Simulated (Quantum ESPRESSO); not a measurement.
# Infrared lines of CaO

Lime (CaO) in the cubic space group Fm3̄m, with a = 4.827 Å. Zone-centre modes computed with PBE in Quantum ESPRESSO, at the computed lattice constants. Each line is drawn with a width of 12 cm⁻¹, chosen for the plot; the lines are those of transverse modes, and the longitudinal ones of polar modes lie higher.

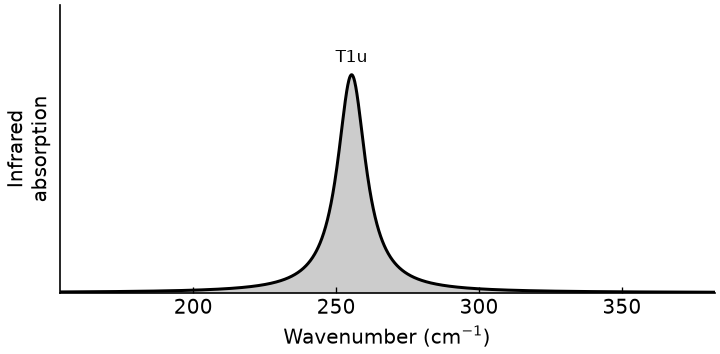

With two atoms in the primitive cell there are 3 optical modes. The two transverse ones lie at 255.4 cm⁻¹; the longitudinal one is lifted by its electric field.

Measured cost of this study's runs, whether or not they are used above (PBE, CaO, 2 atoms, k-mesh 8×8×8, cutoff 92 Ry), on shared hosts:

| program | run | hardware | wall time |
| --- | --- | --- | --- |
| Quantum ESPRESSO's pw.x | SCF | 4 MPI ranks of Intel Xeon Platinum 8488C (Sapphire Rapids) | 6.1 s |
| Quantum ESPRESSO's ph.x | phonons by linear response | 4 MPI ranks of Intel Xeon Platinum 8488C (Sapphire Rapids) | 61 s |
| Quantum ESPRESSO's dynmat.x | zone-centre modes, IR and Raman | 1 thread of Intel Xeon Platinum 8488C (Sapphire Rapids) | 0.58 s |

Each time is that of one step. Some steps read the files of earlier runs, which need not all be listed here.

[This study's Quantum ESPRESSO runs used version 7.5.]
